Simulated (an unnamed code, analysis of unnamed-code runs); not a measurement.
**Spin states of V_B in BP (F-43m)**

Aim: which arrangement of moments on the neighbours of V_B in BP (F-43m) lies lowest at charge 0? Model: a cell of 54 host atoms with 1 B taken out, one relaxed structure.

Calculated with the unnamed code; plane-wave PAW DFT, PBE; single point of a defect supercell from a chosen pattern of moments, total moment held; PAW set soft_1.

## (1) Set-up

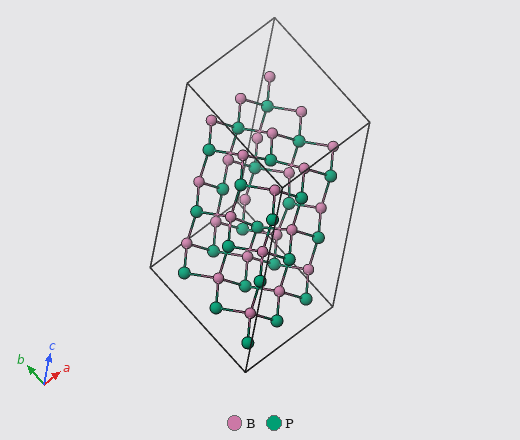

Start, viewed from a free direction; boron pink, phosphorus teal.

The cell holds 53 atoms: 26 B and 27 P. Cell: a = 9.648 Å, b = 9.648 Å, c = 9.648 Å, α = 60.0°, β = 60.0°, γ = 60.0°. It derives from BP (space group F-43m). Nearest the centre at fractional (0.667, 0.333, 0.667): P22 at 2.14 Å, P40 at 2.15 Å, P24 at 2.15 Å, P28 at 2.15 Å, B41 at 3.22 Å, B45 at 3.22 Å, B29 at 3.22 Å, B5 at 3.22 Å.

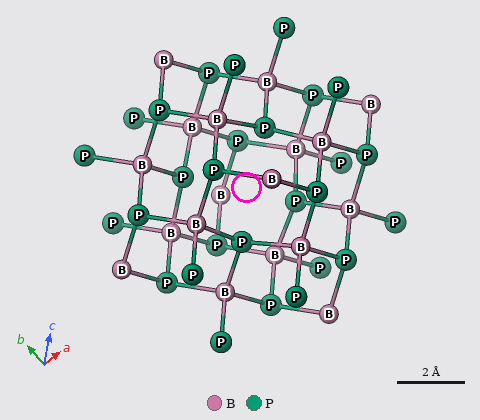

The atoms within 5 Å of the centre. A ring marks the centre wherever it is empty.

The cell's shortest repeat is 9.6 Å.

## (2) The first start

Dangling bonds can carry their moments parallel or opposed, and an SCF tends to stay where it starts, so several patterns are tried without symmetry.

Starting moments of +1, −1 or 0 μB sit on P22, P40, P24 and P28; their sum is held.

The input, signs.q0_M3.pbe.0/input.yaml:

```yaml
crystal:
  lattice:
    - [0.0, 6.82214757, 6.82214757]
    - [6.82214757, 0.0, 6.82214757]
    - [6.82214757, 6.82214757, 0.0]
  atoms:
    - { symbol: B, position: [4.639212e-05, 0.00016997901, 0.00014776324] }
    - { symbol: P, position: [0.24984419379, 0.25037417934, 0.24993698691] }
    - { symbol: B, position: [4.64422e-05, 0.00016904878, 0.33339989071] }
    - { symbol: P, position: [0.24984404515, 0.25037413096, 0.58360910271] }
    - { symbol: B, position: [0.00043164708, -0.00136294519, 0.66734681563] }
    - { symbol: P, position: [0.25010860068, 0.24960272076, 0.91702721124] }
    - { symbol: B, position: [5.01748e-06, 0.33356164724, 9.843149e-05] }
    - { symbol: P, position: [0.24988007153, 0.58392970532, 0.24997627421] }
    - { symbol: B, position: [0.00043601353, 0.33411954638, 0.3318618383] }
    - { symbol: P, position: [0.2501069757, 0.58379436575, 0.58283497445] }
    - { symbol: B, position: [0.00043618219, 0.33411779954, 0.6673475115] }
    - { symbol: P, position: [0.25010852692, 0.58379605703, 0.91702531655] }
    - { symbol: B, position: [4.77599e-06, 0.66686991366, 9.352344e-05] }
    - { symbol: P, position: [0.24987744708, 0.91674493974, 0.24997801595] }
    - { symbol: B, position: [4.860229e-05, 0.66691929928, 0.33339671537] }
    - { symbol: P, position: [0.24984209014, 0.91670707372, 0.58360825981] }
    - { symbol: B, position: [3.15016e-06, 0.6668674526, 0.66679369551] }
    - { symbol: P, position: [0.24987727451, 0.91674600729, 0.91716648655] }
    - { symbol: B, position: [0.3332997919, 0.00016851418, 0.00014966463] }
    - { symbol: P, position: [0.58350581666, 0.25037653692, 0.24993772372] }
    - { symbol: B, position: [0.33323955722, 0.00010828151, 0.33334256345] }
    - { symbol: P, position: [0.57588559393, 0.24274628568, 0.57597110741], spin: -1.0 }
    - { symbol: B, position: [0.33324008125, 0.0001080812, 0.66707622006] }
    - { symbol: P, position: [0.57588644981, 0.24274956297, 0.93915043714], spin: 0.0 }
    - { symbol: B, position: [0.33177235131, 0.33411603147, 0.0005290433] }
    - { symbol: P, position: [0.58273376255, 0.58379819147, 0.25020066749] }
    - { symbol: B, position: [0.33324065407, 0.33383961694, 0.33334146154] }
    - { symbol: P, position: [0.57588198269, 0.60593952553, 0.57596911251], spin: 1.0 }
    - { symbol: B, position: [0.33177262383, 0.33411541004, 0.66734752183] }
    - { symbol: P, position: [0.58273398976, 0.58379913088, 0.91703053336] }
    - { symbol: B, position: [0.33330102436, 0.66691687463, 0.00014776398] }
    - { symbol: P, position: [0.58350546804, 0.91670910723, 0.24993728039] }
    - { symbol: B, position: [0.33330050598, 0.66691514152, 0.33340005798] }
    - { symbol: P, position: [0.58350518577, 0.91670806805, 0.58361115116] }
    - { symbol: B, position: [0.33177184749, 0.66729749486, 0.6673467647] }
    - { symbol: P, position: [0.58273368224, 0.91697254868, 0.91702907391] }
    - { symbol: B, position: [0.66724927414, -0.00136583898, 0.00053159127] }
    - { symbol: P, position: [0.9169322251, 0.24960148625, 0.25020047325] }
    - { symbol: B, position: [0.66696492142, 0.00011035706, 0.33334344276] }
    - { symbol: P, position: [0.93908985313, 0.24274285992, 0.57596546086], spin: 1.0 }
    - { symbol: B, position: [0.66724921203, -0.00136575257, 0.66734688844] }
    - { symbol: P, position: [0.91693195177, 0.24960220391, 0.91702925872] }
    - { symbol: B, position: [0.66725009314, 0.33411665637, 0.0005327866] }
    - { symbol: P, position: [0.9169348318, 0.5838023665, 0.25019493638] }
    - { symbol: B, position: [0.66725070643, 0.33411628646, 0.33185890735] }
    - { symbol: P, position: [0.91693258001, 0.58379909851, 0.58283035087] }
    - { symbol: P, position: [0.91667660564, 0.58354210797, 0.91677147096] }
    - { symbol: B, position: [0.66669492961, 0.66687030768, 9.930004e-05] }
    - { symbol: P, position: [0.91705424785, 0.91675074394, 0.24997823278] }
    - { symbol: B, position: [0.66725257987, 0.66730335417, 0.33185930169] }
    - { symbol: P, position: [0.91693037467, 0.91697080662, 0.58283342291] }
    - { symbol: B, position: [0.66725096856, 0.66730042334, 0.66734800013] }
    - { symbol: P, position: [0.91693004286, 0.91697349906, 0.91702641438] }
  host:
    repeats: [3, 3, 3]
    atoms:
      - { symbol: B, position: [0.0, 0.0, 0.0] }
      - { symbol: P, position: [0.75, 0.75, 0.75] }
  symmetry: { detect: false }
basis:
  ecutwfc: 420
  xc_grid: 2
hamiltonian:
  xc: pbe
  pseudopotentials: { kind: paw, paw: { folder: soft_1 } }
kpoints:
  mp_grid: { grid: [1, 1, 1] }
magnetization:
  spin_polarized: true
  initial_magnetization: 1
  spin_locking: { lock_magnetization: hard }
scf:
  occupations: { method: fermi_dirac, width: 0.01 }
  max_iter: 100
  lower_state_search: "off"
output:
  forces: true
```

Started as:

```sh
$ dft run input.yaml --threads 4 --pin off --max-ram 7536MiB --backend cpu --events-out ev --progress --plain --runs-dir out
```

Numbers of over 12 decimals in the logs are rounded to 6 here.

Output:

```text
[... repeated set-up lines and file paths are left out, and long positions are rounded to six places ...]
Engine: dft, aarch64-unknown-linux-gnu
Pseudopotentials: kind: paw
Pseudopotential: B, paw, valence charge 3, recommended cutoff 420 eV (normal), soft_1/B.paw
Pseudopotential: P, paw, valence charge 5, recommended cutoff 420 eV (normal), soft_1/P.paw
Functional definition: PBE
  parameter kappa = 0.804
  parameter beta = 0.066725
  exchange = pbe_x(kappa = kappa, mu = beta*pi^2/3)
  correlation = pbe_c(beta = beta)
Crystal: 53 atoms, lattice volume = 635.029 Å³
Basis set: ecut = 420 eV, 12339 PW (Γ), exchange–correlation on 144×144×144 points (8 copies of the dense FFT grid, shifted against one another)
Bands: 160, of which v1, the nominal top of the filled ones, is band 107 counted from 1 (106 counted from 0)
Symmetry: 1 space group operations
k-points: 1
Non-local potential: B, projectors of the file, l = 0: 2, l = 1: 2, l = 2: 1
Non-local potential: P, projectors of the file, l = 0: 2, l = 1: 2, l = 2: 1
PAW form: soft (Blöchl's): semilocal exchange-correlation on the pseudo side does not see the compensation charge
PAW one-centre angular grid: B, 110 points (default); XC on 64 Gauss nodes
PAW one-centre angular grid: P, 110 points (default); XC on 64 Gauss nodes
Initial density: superposition of atomic densities (chi_scale 0.1, normalization cell)
Starting moments: Σ|m| = 3 μB on 3 of 53 sites
Initial wavefunctions: pseudopotential atomic-orbital guess
Functional: x = pbe(κ = 0.804, μ = 0.219515), c = pbe(β = 0.066725)
SCF iter   1: F=—  HF=-24481.183827 eV  |F-HF|=—  |Δ(HF+E_count)|=         —  Δρ=4.71e-2 (↑4.71e-2 ↓4.71e-2)  dr2=6.42e1  dr2_m=1.90e-1  M=1.000 μB ∫|m|=2.418 μB  β_m=0.30  ethr=3.10e-3  ⟨swp⟩=8.0  Hψ=1615  notcnv=0  defer=11
preconditioner: auto → Resta (q_TF=auto, 2.274 Å⁻¹)  ε∞=5.3  [insulator: Δε(μ)=0.190 eV  Ē_g=10.333 eV  σ=0.010 eV  W_gap=1.00  n_scr=136 (ndim 8)  ℏωp=21.5 eV  f_vac=0.000  D(μ)=0.03/eV (n_scr^D=0)  ε∞_Penn≈5.3]
spin=Collinear: Resta preconditioning applied to the charge; magnetization (m = ρ↑ − ρ↓) channel mixes plain (no charge-response kernel on spin).
SCF iter   2: F=—  HF=-24469.255361 eV  |F-HF|=—  |Δ(HF+E_count)|=    1.19e1  Δρ=3.15e-2 (↑3.15e-2 ↓3.15e-2)  dr2=2.69e1  dr2_m=1.09e-1  M=1.000 μB ∫|m|=2.439 μB  β_m=0.30  ethr=3.10e-3  ⟨swp⟩=2.0  Hψ=544  notcnv=0  defer=92
SCF iter   3: F=—  HF=-24461.473718 eV  |F-HF|=—  |Δ(HF+E_count)|=    7.78e0  Δρ=1.01e-2 (↑1.01e-2 ↓9.99e-3)  dr2=2.39e0  dr2_m=6.66e-2  M=1.000 μB ∫|m|=2.430 μB  β_m=0.30  ethr=3.10e-3  ⟨swp⟩=3.0  Hψ=471  notcnv=0  defer=92
SCF iter   4: F=—  HF=-24461.027991 eV  |F-HF|=—  |Δ(HF+E_count)|=   4.46e-1  Δρ=3.25e-3 (↑3.25e-3 ↓3.24e-3)  dr2=1.10e-1  dr2_m=3.78e-2  M=1.000 μB ∫|m|=2.454 μB  β_m=0.30  ethr=1.12e-3  ⟨swp⟩=3.0  Hψ=596  notcnv=0  defer=92
SCF iter   5: F=—  HF=-24461.095377 eV  |F-HF|=—  |Δ(HF+E_count)|=   6.74e-2  Δρ=2.42e-3 (↑2.42e-3 ↓2.39e-3)  dr2=3.29e-2  dr2_m=2.20e-2  M=1.000 μB ∫|m|=2.477 μB  β_m=0.30  ethr=5.18e-5  ⟨swp⟩=3.0  Hψ=456  notcnv=0  defer=92
SCF iter   6: F=—  HF=-24461.145678 eV  |F-HF|=—  |Δ(HF+E_count)|=   5.03e-2  Δρ=1.62e-3 (↑1.62e-3 ↓1.59e-3)  dr2=5.41e-3  dr2_m=1.30e-2  M=1.000 μB ∫|m|=2.494 μB  β_m=0.30  ethr=1.54e-5  ⟨swp⟩=3.0  Hψ=461  notcnv=0  defer=92
SCF iter   7: F=—  HF=-24461.162389 eV  |F-HF|=—  |Δ(HF+E_count)|=   1.67e-2  Δρ=1.17e-3 (↑1.15e-3 ↓1.17e-3)  dr2=4.05e-4  dr2_m=7.78e-3  M=1.000 μB ∫|m|=2.511 μB  β_m=0.30  ethr=2.54e-6  ⟨swp⟩=2.0  Hψ=456  notcnv=0  defer=92
Mixer restart at iter 7: flushing history
spin-set hold released at iteration 7 (site moments contracting): the magnetisation degrees of freedom join the quasi-Newton model from the next iteration; the mixer history was flushed
SCF iter   8: F=—  HF=-24461.168596 eV  |F-HF|=—  |Δ(HF+E_count)|=   6.21e-3  Δρ=9.24e-4 (↑9.06e-4 ↓9.24e-4)  dr2=2.24e-4  dr2_m=4.81e-3  M=1.000 μB ∫|m|=2.525 μB  β_m=0.62  ethr=1.90e-7  ⟨swp⟩=3.0  Hψ=446  notcnv=0  defer=92
SCF iter   9: F=—  HF=-24461.179635 eV  |F-HF|=—  |Δ(HF+E_count)|=   1.10e-2  Δρ=2.61e-4 (↑2.23e-4 ↓2.61e-4)  dr2=8.13e-5  dr2_m=3.36e-4  M=1.000 μB ∫|m|=2.576 μB  β_m=0.82  ethr=1.05e-7  ⟨swp⟩=4.0  Hψ=728  notcnv=0  defer=92
SCF iter  10: F=—  HF=-24461.181357 eV  |F-HF|=—  |Δ(HF+E_count)|=   1.72e-3  Δρ=1.43e-4 (↑1.43e-4 ↓8.05e-5)  dr2=9.98e-5  dr2_m=6.90e-5  M=1.000 μB ∫|m|=2.585 μB  β_m=0.91  ethr=3.82e-8  ⟨swp⟩=3.5  Hψ=736  notcnv=0  defer=92
SCF iter  11: F=—  HF=-24461.181633 eV  |F-HF|=—  |Δ(HF+E_count)|=   2.76e-4  Δρ=6.64e-5 (↑3.00e-5 ↓6.64e-5)  dr2=4.13e-5  dr2_m=1.26e-5  M=1.000 μB ∫|m|=2.586 μB  β_m=0.93  ethr=3.82e-8  ⟨swp⟩=3.0  Hψ=606  notcnv=0  defer=92
SCF iter  12: F=—  HF=-24461.181682 eV  |F-HF|=—  |Δ(HF+E_count)|=   4.91e-5  Δρ=1.51e-5 (↑1.51e-5 ↓1.20e-5)  dr2=2.43e-6  dr2_m=9.00e-7  M=1.000 μB ∫|m|=2.586 μB  β_m=0.97  ethr=1.94e-8  ⟨swp⟩=3.0  Hψ=607  notcnv=0  defer=92
SCF iter  13: F=—  HF=-24461.181684 eV  |F-HF|=—  |Δ(HF+E_count)|=   2.02e-6  Δρ=5.25e-6 (↑4.70e-6 ↓5.25e-6)  dr2=3.96e-7  dr2_m=1.14e-7  M=1.000 μB ∫|m|=2.586 μB  β_m=0.98  ethr=1.14e-9  ⟨swp⟩=3.0  Hψ=444  notcnv=0  defer=92
iter 14 did not close the SCF: its close was put off for a magnetic moment that had not settled (scf_convergence_deferred on its scf_iter line)
SCF iter  14: F=-24461.181684 eV  HF=-24461.181684 eV  |F-HF|=5.29e-9  |Δ(HF+E_count)|=   2.60e-7  Δρ=2.32e-6 (↑2.01e-6 ↓2.32e-6)  dr2=5.06e-8  dr2_m=2.13e-8  M=1.000 μB ∫|m|=2.585 μB  β_m=0.94  ethr=4.69e-11  ⟨swp⟩=5.0  Hψ=966  notcnv=0
iter 15 did not close the SCF: its close was put off for a magnetic moment that had not settled (scf_convergence_deferred on its scf_iter line)
SCF iter  15: F=-24461.181684 eV  HF=-24461.181684 eV  |F-HF|=2.06e-9  |Δ(HF+E_count)|=   6.06e-8  Δρ=6.27e-7 (↑6.27e-7 ↓5.98e-7)  dr2=2.64e-9  dr2_m=1.87e-9  M=1.000 μB ∫|m|=2.585 μB  β_m=0.97  ethr=2.38e-11  ⟨swp⟩=2.0  Hψ=930  notcnv=0
SCF iter  16: F=-24461.181684 eV  HF=-24461.181684 eV  |F-HF|=5.46e-11  |Δ(HF+E_count)|=   7.35e-9  Δρ=1.20e-7 (↑1.20e-7 ↓1.06e-7)  dr2=1.44e-10  dr2_m=5.58e-11  M=1.000 μB ∫|m|=2.585 μB  ethr=1.24e-12  ⟨swp⟩=1.0  Hψ=933  notcnv=0
SCF 1 converged in 16 iterations: F = -24461.181684 eV  dr2 = 1.44e-10
[...]
SCF converged after 16 iterations
Stability checked in part: among states of this total moment the steps that led to this state did not find it unstable. No probe was made; neither looks for a lower state of another moment (fixed_total_moment; see scf.lower_state_search)
Magnetization: 1.0000 μB (107.0000 up, 106.0000 down)
Absolute magnetization: 2.5967 μB (∫|ρ↑−ρ↓|, with the PAW one-centre terms)
Spin contamination: 1.0105 ħ² per cell (⟨S²⟩ above its minimum at these occupations)
Per-site moments (μB) at R_I (Å): [(-0.000771998, 0.810526), (0.020311, 0.810458), (0.000154267, 0.810527), [... 50 left out ...]
Free energy (F): -24461.181684 eV
Harris-Foulkes:  -24461.181684 eV  (|F-HF|=5.46e-11)
Internal energy: -24461.181684 eV  (E = F + TS)
E sigma→0 (E₀):  -24461.181684 eV
Entropy (-TS):   -0.000000 eV (-0.000 meV/atom)
Fermi energy:    9.886130 (↑ 9.869392, ↓ 9.907213) eV
--- Per-component energies (eV) ---
  E_band       = 568.057733
  E_kinetic    = 3249.662611
  E_local      = -1854.236086  (includes V_loc(G=0)·N_el)
  E_nonlocal   = 1058.179254
  E_hartree    = 539.383166
  E_xc         = -2851.665647
  E_vxc        = -2690.524626  (∫ρ·V_xc dr)
  E_paw        = -17102.417932  (= ΣΔE_a)
  E_vpaw       = -273.790003  (= ΣTr[D̂ρ^β])
  E_aug_tail   = 0.000159  (compensation charges beyond the density's cutoff)
  E_ewald      = -7500.087209
  E_smearing   = -0.000000  (= −TS)
  E_closure    = 0.000000  (closes the sum)
  Σ components = -24461.181684   (vs F -24461.181684, Δ=0.00e0)
--- Forces (eV/Å), atoms counted from 1 ---
  atom   1  B     -0.00129474    -0.00140561    -0.00133610
  atom   2  P     -0.00229248     0.01057387    -0.00247256
  [... 2 atoms left out ...]
  atom   5  B      0.01637131    -0.01142744    -0.00125786
  [... 3 atoms left out ...]
  atom   9  B      0.01634999    -0.00164240    -0.01147311
  [... 12 atoms left out ...]
  atom  22  P     -0.05344714    -0.05375292    -0.05402370
  [... 1 atom left out ...]
  atom  24  P     -0.00780693    -0.00785317    -0.00716030
  [... 3 atoms left out ...]
  atom  28  P     -0.00782445    -0.00670322    -0.00820764
  atom  29  B      0.02194063     0.02607276     0.02612080
  [... 7 atoms left out ...]
  atom  37  B     -0.00131738    -0.01190563     0.01703964
  [... 2 atoms left out ...]
  atom  40  P     -0.00654135    -0.00812154    -0.00856455
  atom  41  B      0.02620751     0.02230166     0.02620870
  [... 3 atoms left out ...]
  atom  45  B      0.02639078     0.02633539     0.02226100
  [... 8 atoms left out ...]
  max |Σ_I F_I| component: 8.52e-7 eV/Å
```

Run time: 18 s. Hardware: 4 threads of Arm Neoverse N1, shared host; peak memory 0.96 GiB; 69 s of CPU time.

## (3) All starts

The runs differ in the starting moments and the total held.

```
functional     start  total (μB)  E = F + TS over the lowest (eV)    P22    P40    P24   P28  ∫|m| (μB)
       PBE  -1 1 0 1           1                            0.094  -0.14   0.11   0.11  0.11       2.60
       PBE  1 0 -1 1           1                            0.094   0.11   0.11  -0.14  0.11       2.60
       PBE   0 1 1 1           3                            0.000   0.15   0.15   0.15  0.15       3.12
       PBE   1 1 1 0           3                            0.000   0.15   0.15   0.15  0.15       3.12
       PBE   1 0 0 0           1                            0.094   0.11  -0.14   0.11  0.11       2.60
       PBE   0 0 0 1           1                            0.094  -0.14   0.11   0.11  0.11       2.60
```

## (4) Outcome

```yaml
lowest_total_moment_pbe: 3 μB
next_total_moment_pbe: 1 μB, 0.094 eV higher
```

Under PBE the 6 starts end in 2 distinct energies; a total of 3 μB lies lowest, 0.094 eV under 1 μB. In the lowest state the spheres of these neighbours hold 0.60 of the 3 μB, so most of the spin lies outside them or farther off. All runs stand on the structure relaxed at a total moment of 3 μB, which favours that state; relaxing each could change the order of states within some tenths of an eV. What this leaves open: sampling at the zone centre alone can move energies of charged and open-shell states by tenths of an eV or more in cells of this size; PBE makes the gap too small and tends to spread out bound carriers.

[Logs are printed without paths, hosts, clocks, repeated set-up lines and the standing remarks that a program may print on its own settings, such as how far it seeks lower states.]

[Hosts, paths, dates, database ids (printed as entryN), source tags and the programs' standing remarks are cut or masked in the printed files.]

[For some hosts the program warned that the k-mesh of the response run may be too coarse for force constants and the static dielectric constant; such warnings are not shown here.]
